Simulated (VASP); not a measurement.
# Structure of NiPS₃

NiPS₃ (space group C2/m, No. 12), with a = 5.691 Å, b = 9.856 Å, c = 6.312 Å and β = 107.4°. The picture shows the structure after relaxing cell and atoms with PBEsol+U with D3(BJ) dispersion in VASP.

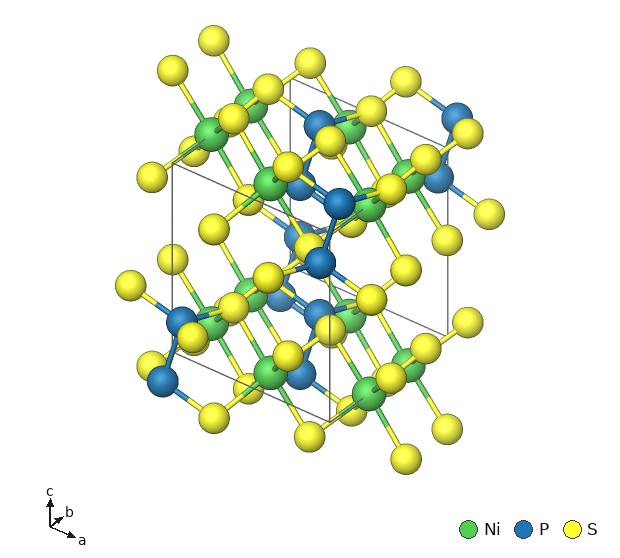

The frame is the conventional cell. Atoms beyond the cell are drawn where they complete the neighbours of those inside.

## Read from the plot

1. How many S atoms surround each Ni, and how are they arranged?
2. How many P or S atoms surround each P, and how are they arranged?
3. And seen from S: to which atoms is it bound?

## Answers

1. Six S, at the corners of a distorted octahedron, 2.39–2.40 Å away.
2. Three S and one P, at the corners of a distorted tetrahedron, three at 2.03–2.04 Å and one at 2.16 Å.
3. To two Ni and one P.

Cost of the run (VASP, cell relaxation, PBEsol+U+D3(BJ), spin-polarised, NiPS3, 10 atoms, k-mesh 5×5×4, cutoff 400 eV): 11 min of wall time on 8 MPI ranks of Intel Xeon 6975P-C (Granite Rapids), shared host.
